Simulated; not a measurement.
# Atoms in Cs

Cs, cubic, space group Im3̄m (No. 229), a = 6.159 Å. This is the relaxed structure, by PBE.

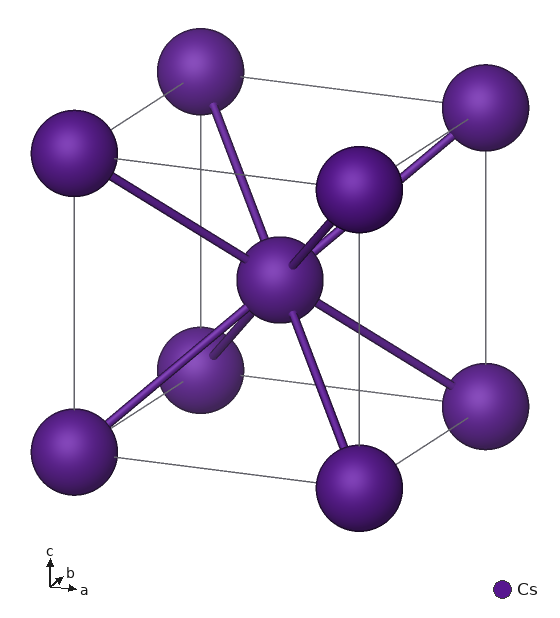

The picture shows more atoms than one cell owns: a corner is shared by eight cells, an edge by four and a face by two. That gives:

| element | place | drawn | share of each | atoms |
| --- | --- | --- | --- | --- |
| Cs | at a corner | 8 | 1/8 | 1 |
| Cs | inside | 1 | 1 | 1 |

So the cell holds 2 Cs.

Its volume is 233.67 Å³ and the atoms in it weigh 265.81 u, so the density is 265.81 × 1.6605 / 233.67 = 1.89 g/cm³.

Run time: 2.5 s on 4 threads of Arm Neoverse V1, shared host (cell relaxation, PBE, Cs, 1 atom, k-mesh 8×8×8, cutoff 420 eV).
